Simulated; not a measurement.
# Magnetic order in a calculation of SrFe₂As₂

SrFe₂As₂ (space group I4/mmm, No. 139). Collinear spins, PBEsol. Red arrows stand for moments up, blue ones for moments down; the arrows' direction in space is only a way to draw them. Other atoms are drawn small. Thin lines mark a cell that repeats in the calculation.

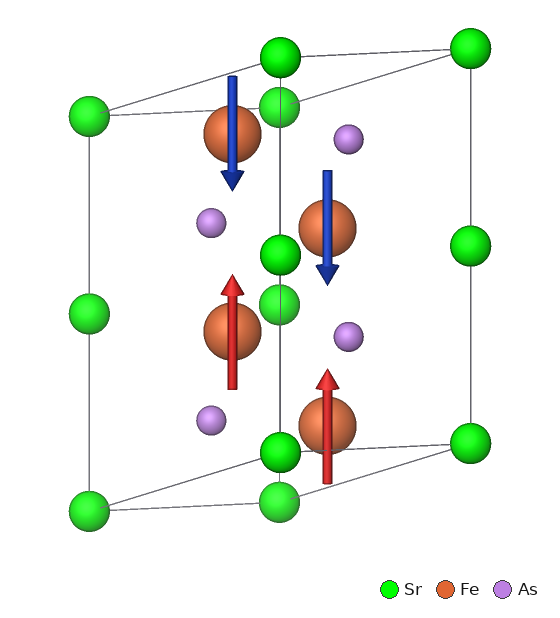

The Fe atoms carry 1.67 μB each, as the program attributes them to the atoms. Counted once each, as many moments point up as down, so the order is antiferromagnetic. Seen from any one Fe atom, of the 4 Fe at 2.77 Å, 2 are parallel and 2 antiparallel; of the 4 Fe at 3.92 Å, 2 are parallel and 2 antiparallel; all four Fe at 5.55 Å are antiparallel. Whether this order is the lowest in energy takes runs of other orders to tell.

Run time: 2.9 min on 8 threads of Arm Neoverse V2, shared host (SCF, PBEsol, spin-polarised, SrFe2As2, 10 atoms, k-mesh 16×8×16, cutoff 420 eV).
